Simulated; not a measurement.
# The substitutional impurity P_Ga in GaN (P6_3mc) at charge 0, part 2 of 2

Wanted: the geometry of P_Ga at charge 0 in GaN (P6_3mc), and the states that it brings. We take a cell of 72 host atoms with 1 Ga taken out and 1 P put in.

Plane-wave PAW DFT, r2SCAN; relaxation and single points of a defect supercell.

So far. Step 2 (Geometry, r2SCAN): Among the bonds that opened: N40–P34 1.95 to 2.84 Å.

## Step 3: Levels and charges at this geometry

Level of this step: plane-wave PAW DFT, r2SCAN; single point of a neutral defect supercell on the structure relaxed with r2SCAN; PAW set soft_1.

Defect states can disperse in a cell of this size, so the energy is taken again at a 2×2×2 shifted mesh, on the relaxed structure. This run also reports how far each state near the gap is spread.

The sampling is now a 2×2×2 shifted mesh.

The input, q0.point/input.yaml:

```yaml
crystal:
  checkpoint: "../q0.relax.run"
  host: checkpoint
basis:
  ecutwfc: 500
  xc_grid: 2
hamiltonian:
  xc: r2scan
  pseudopotentials: { kind: paw, paw: { folder: soft_1 } }
kpoints:
  mp_grid: { grid: [2, 2, 2], shift: [0.5, 0.5, 0.5] }
scf:
  occupations: { method: fermi_dirac, width: 0.01 }
  max_iter: 80
output:
  forces: true
  eigenvalues: true
  charged_corrections:
    epsilon: [5.83, 5.83, 6.02]
    static_epsilon: [10.1, 10.1, 11.19]
    defect_position: [0.444444, 0.555556, 0.499553]
  eigenstates: { localisation: true }
  populations: true
  band_densities: [{ bands: [v1, v1] }, { bands: [c1, c1] }]
  write_density: true
  write_potential: true
  volumetric_format: npy
checkpoint:
  read: "../q0.relax.run"
  write: "../q0.point.run"
  compress: false
  write_wavefunctions: false
  write_every: 100000
```

Started as:

```console
$ dft run input.yaml --threads 8 --pin off --max-ram 15073MiB --backend cpu --events-out ev --progress --plain --runs-dir out
```

Numbers of over 12 decimals in the logs are rounded to 6 here.

Log:

```text
[...]
crystal.checkpoint: the structure is that of <dir>, a `relax` run, at its step 15: its result, under r2scan at a charge of 0 e; 72 atoms read, 0 with a starting moment; crystal.structure_sha256 for this input is
[...]
Crystal: 72 atoms, lattice volume = 818.845 Å³
Basis set: ecut = 500 eV, 20899 PW (Γ), exchange–correlation on 144×144×160 points (8 copies of the dense FFT grid, shifted against one another)
Bands: 392, of which v1, the nominal top of the filled ones, is band 320 counted from 1 (319 counted from 0)
Symmetry: 1 space group operations
[...]
k-points: 4 of 8 (time reversal used)
[...]
Stability of the state it starts from, as read at its close in the unpolarized treatment: not read negative (Ritz values of 1 − χ₀K, real part plus size of imaginary part, from 0.98 to 1.3, by its mixing steps under no symmetry)
[...]
SCF iter   7: F=-147315.014769 eV  HF=-147315.014769 eV  |F-HF|=1.84e-8  |Δ(HF+E_count)|=  9.31e-10  Δρ=3.44e-6  dr2=7.50e-8  dr2_τ=9.94e-9  ethr=1.56e-11  ⟨swp⟩=9.2  Hψ=11614  notcnv=0
SCF 1 converged in 7 iterations: F = -147315.014769 eV  dr2 = 7.50e-8
[...]
SCF converged after 7 iterations
Free energy (F): -147315.014769 eV
[...]
Internal energy: -147315.014769 eV  (E = F + TS)
E sigma→0 (E₀):  -147315.014769 eV
Fermi energy:    11.783878 eV
[...]
--- Forces (eV/Å), atoms counted from 1 ---
  atom   1  Ga    -0.01171605    -0.00100726    -0.00126202
  atom   2  Ga     0.01027340    -0.00112077    -0.00379849
  [... 7 atoms left out ...]
  atom  10  Ga    -0.00832642    -0.00599648     0.00493479
  atom  11  N      0.06544835    -0.03560442     0.04247954
  [... 14 atoms left out ...]
  atom  26  Ga     0.00528550    -0.03704910     0.01000810
  [... 7 atoms left out ...]
  atom  34  P      0.00313815     0.00626018    -0.10331969
  atom  35  N     -0.09139477     0.04426177     0.02502383
  [... 4 atoms left out ...]
  atom  40  N     -0.05190252     0.03687129     0.12028529
  [... 2 atoms left out ...]
  atom  43  N      0.06097821    -0.02000494     0.03050831
  [... 14 atoms left out ...]
  atom  58  Ga     0.03350247     0.01186025     0.00863700
  [... 7 atoms left out ...]
  atom  66  Ga     0.00224763    -0.01593453    -0.00683793
  [... 6 atoms left out ...]
  max |Σ_I F_I| component: 5.13e-3 eV/Å
--- Band table (eV) ---
[...]
[... further k-points left out ...]
--- Löwdin populations: 72 sites ---
  site symbol       q [e]
     0     Ga     12.1474
     1     Ga     12.1551
  [... 7 atoms left out ...]
     9     Ga     12.1544
    10      N      5.7664
  [... 14 atoms left out ...]
    25     Ga     12.1547
  [... 7 atoms left out ...]
    33      P      4.0175
    34      N      5.7663
  [... 4 atoms left out ...]
    39      N      5.8570
  [... 2 atoms left out ...]
    42      N      5.7664
  [... 14 atoms left out ...]
    57     Ga     12.1545
  [... 7 atoms left out ...]
    65     Ga     12.1550
  [... 6 atoms left out ...]
  spilling = 0.001926 (of n_electrons = 640.000000)
--- Band densities, each state counted as filled ---
  window                                       electrons  max residual (eV)  cut levels
  bands: [v1, v1]                               2.000000             2.4e-9           0
  bands: [c1, c1]                               2.000000             4.6e-4           0
```

It took 97 s on 8 threads of Arm Neoverse V2, shared host; peak memory 7.3 GiB; 12 min of CPU time.

In the SCF lines HF is the Harris–Foulkes energy and dr2 the Hartree energy of the density residual, in eV; the loop may stop once dr2 is under the threshold and the program's other checks hold. Hψ counts applications of the Hamiltonian.

Under r2SCAN at a 2×2×2 shifted mesh the largest force component on this structure is 0.12 eV/Å, so it isn't at rest in these settings.

From eigenstates.tsv, first k-point; energies on the run's zero. The participation number counts the atoms that a state is spread over, of 72; bands count from 0.

```tsv
spin	band	energy (eV)	occupation	participation	largest share on	share
both	314	8.866	2.00	41.3	N15	0.05
both	315	8.944	2.00	35.5	N23	0.06
both	316	9.033	2.00	28.6	N40	0.10
both	317	9.257	2.00	20.1	N39	0.13
both	318	9.361	2.00	19.8	N40	0.14
both	319	10.930	2.00	6.0	N40	0.31
both	320	13.189	0.00	57.0	P34	0.04
both	321	13.745	0.00	44.3	P34	0.07
both	322	13.879	0.00	27.7	P34	0.13
both	323	14.182	0.00	48.8	P34	0.06
both	324	14.236	0.00	58.3	Ga26	0.03
```

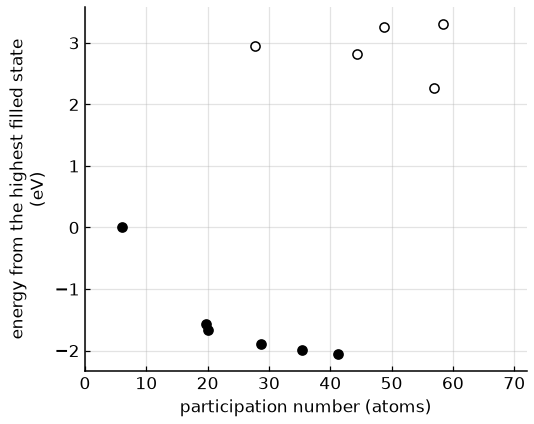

States next to the filling edge at the first k-point: energy against spread. Filled marks are occupied, open marks empty.

Under r2SCAN at the first k-point of a 2×2×2 shifted mesh, the highest filled state is spread over 6 of 72 atoms, and the lowest empty one, 2.26 eV above it, is spread over 57 of 72 atoms.

Valence electrons by atom (Löwdin), nearest atoms first, with the excess over far atoms of the same element, which can also hold differences between inequivalent host sites (the log counts sites from 0):

```tsv
atom	distance from the centre (Å)	electrons	excess
P34	0.07	4.017	-
N35	1.82	5.766	-0.056
N43	1.82	5.766	-0.056
N11	1.82	5.766	-0.056
N40	2.76	5.857	0.035
Ga58	3.15	12.154	0.006
Ga26	3.15	12.155	0.006
Ga66	3.16	12.155	0.006
```

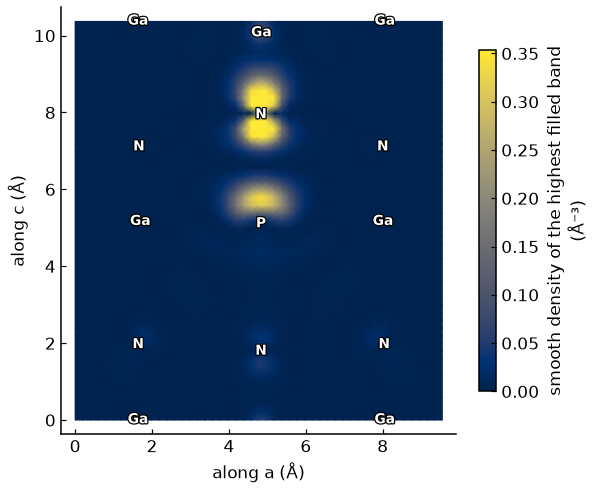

Smooth density of the highest filled band in the ac plane at fractional y = 0.556, through the centre, with atoms of Ga and N and P within 0.45 Å of it.

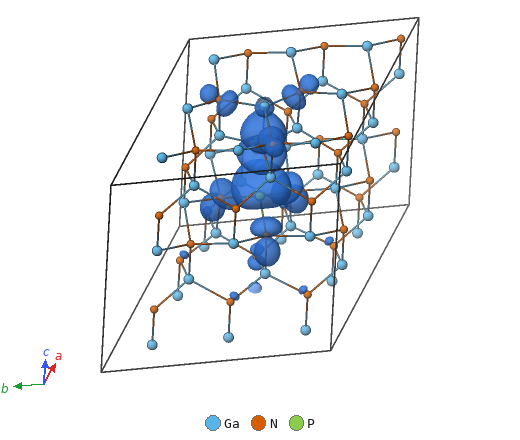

Surface of smooth density of the highest filled band = 0.018 Å⁻³, which holds about 70 % of the integral of its size.

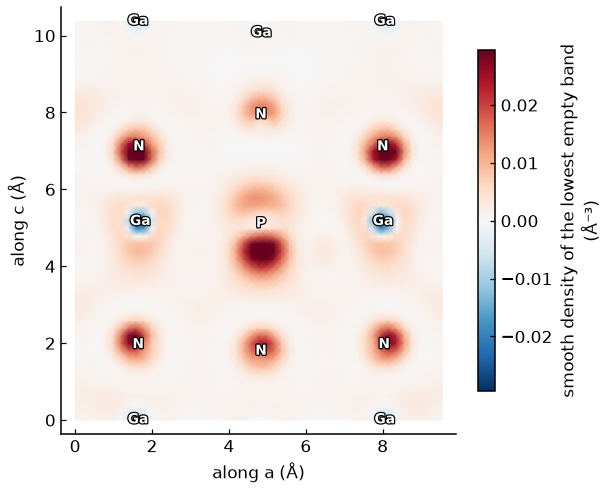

Smooth density of the lowest empty band in the ac plane at fractional y = 0.556, through the centre, with atoms of Ga and N and P within 0.45 Å of it.

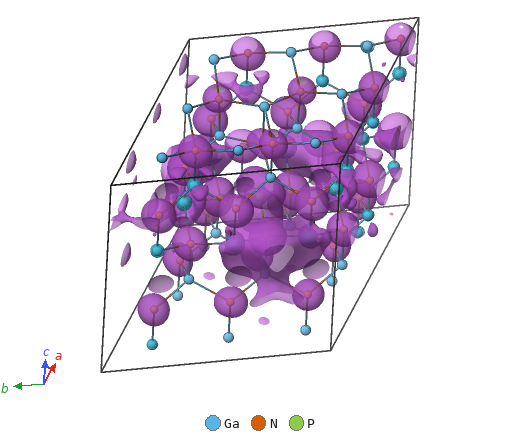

Surfaces of smooth density of the lowest empty band = ±0.0045 Å⁻³, which hold about 50 % of the integral of its size. The two colours are the two signs.

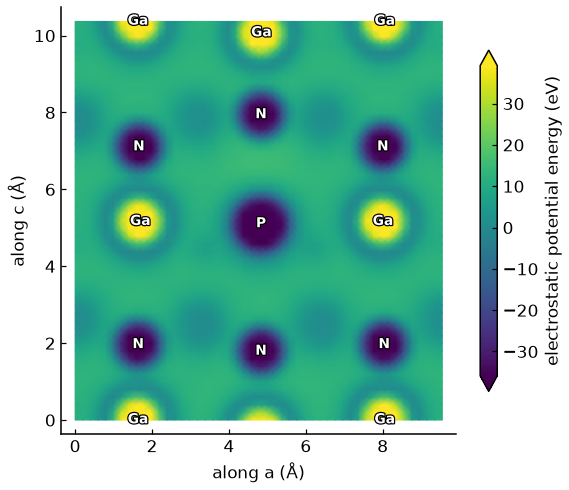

Electrostatic potential energy in the ac plane at fractional y = 0.556, through the centre, with atoms of Ga and N and P within 0.45 Å of it. With pseudopotentials it is smooth inside the atoms' cores, unlike the true potential.

## Step 4: Summary of results

| Item | Value |
| --- | --- |
| charge | 0 |
| total moment | none, the run has no spin polarisation |
| energy gained in the first finished relaxation of this state as set up | 2.92 eV, from the randomly displaced start |
| largest displacement from the ideal sites | 0.81 Å |
| neighbours of P34 | N 1.79, N 1.79, N 1.80, N 2.84, Ga 3.15, Ga 3.16, Ga 3.16, Ga 3.16, Ga 3.16, Ga 3.16, Ga 3.20, Ga 3.20, Ga 3.21 Å |
| move of P34 off its site | 0.07 Å |
| highest filled state at the first k-point | spread over 6 of 72 atoms |
| lowest empty state at the first k-point | 2.26 eV above it, spread over 57 of 72 atoms |

What this shows: At charge 0 the cell relaxes by 2.92 eV from its start (a figure that depends in part on that start) in its first finished relaxation; after the last one (r2SCAN) atoms stand up to 0.81 Å from the ideal sites; at the first k-point the highest filled state is spread over 6 of 72 atoms and the lowest empty one lies 2.26 eV above it. place-levels (r2SCAN) holds charge 0 at 0 μB, and puts (+1/0) at 2.24 eV (no change of the lowest state) and (0/−1) at 3.58 eV (with band filling) above the valence top, with a gap of 2.35 eV. The energy fell by 2.922 eV from the randomly displaced start; against the sites as typed, N40 ends farthest off, by 0.81 Å, once the mean shift is taken out. What this leaves open: r2SCAN makes the gap too small and tends to spread out bound carriers; force components of up to 0.12 eV/Å remain in a run at the final settings.

[Logs are printed without paths, hosts, clocks, repeated set-up lines and the standing remarks that a program may print on its own settings, such as how far it seeks lower states.]

[Hosts, paths, dates, database ids (printed as entryN), source tags and the programs' standing remarks are cut or masked in the printed files.]

[A defect's name tells the site on which it was built; relaxed atoms can leave that site.]

[For some hosts the program warned that the k-mesh of the response run may be too coarse for force constants and the static dielectric constant; such warnings are not shown here.]
